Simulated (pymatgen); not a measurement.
# CaCrO₄ seen with X-rays and with neutrons

CaCrO₄ (space group I4₁/amd, No. 141); a = 7.250 Å and c = 6.340 Å. Both patterns were computed from this one structure by kinematic theory, for Cu Kα radiation (1.5418 Å) and neutrons of 1 Å (nuclear scattering alone). The axis d doesn’t depend on the wavelength, so lines of the same planes stand at the same place.

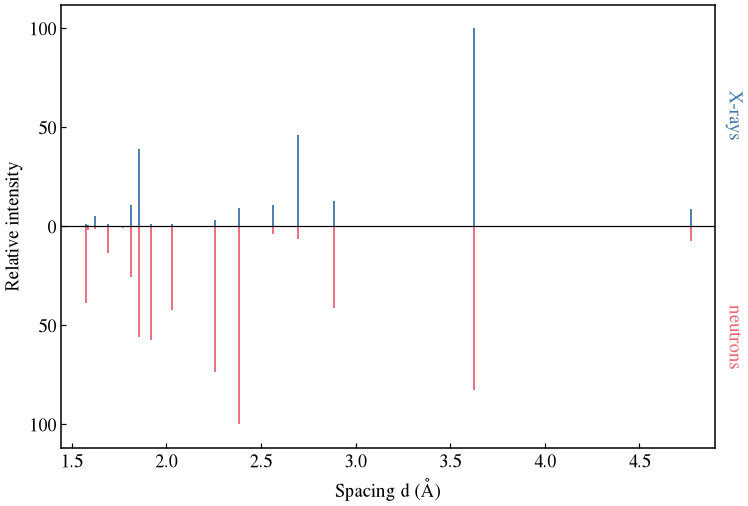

In the range that both cover, (200) (d = 3.625 Å) is the strongest line with X-rays and (202) (d = 2.386 Å) with neutrons. (202) goes from 9 % with X-rays to 100 % with neutrons. (112) goes from 46 % with X-rays to 6 % with neutrons. X-rays scatter from electrons, so Cr with 24 of them outweighs O with 8, and the atoms' scattering falls off towards small d. Neutrons scatter from nuclei, without such a fall-off, and with scattering lengths that have nothing to do with the number of electrons: 3.6 fm for Cr, 4.7 fm for Ca and 5.8 fm for O. The X-ray pattern was computed with B factors of 1.0 to 1.7 Å², the neutron pattern with the atoms at rest. Both patterns are scaled to their strongest line in the range shown; lines under about 0.5 % are missing.

Run times and hardware (pymatgen, CaCrO4), all on 1 thread of Arm Neoverse V1, shared host:

| run | wall time |
| --- | --- |
| X-ray powder pattern | 1.5 s |
| neutron powder pattern | 1.5 s |
